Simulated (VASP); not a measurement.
# SnAu: electron bands, by element

SnAu (space group P6₃/mmc, No. 194), with a = 4.380 Å and c = 5.596 Å. Computed with r²SCAN in VASP (8 × 8 × 6 k-points). The size of the dots shows how much of each state lies on each element, as shares of the weight projected on atoms.

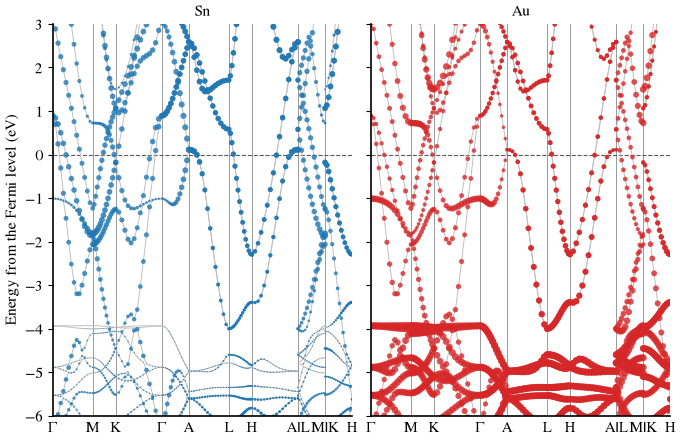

Within 0.3 eV of the Fermi level the states on these lines have 61 % of their weight on Sn and 39 % on Au. Spin–orbit coupling is left out; with Au and Sn in the crystal it would split and shift some of these bands, gaps included.

The run (VASP, SCF and bands, r2SCAN, SnAu, 4 atoms, k-mesh 8×8×6, cutoff 400 eV) took 2.6 min on 4 MPI ranks of Intel Xeon 6975P-C (Granite Rapids), shared host.
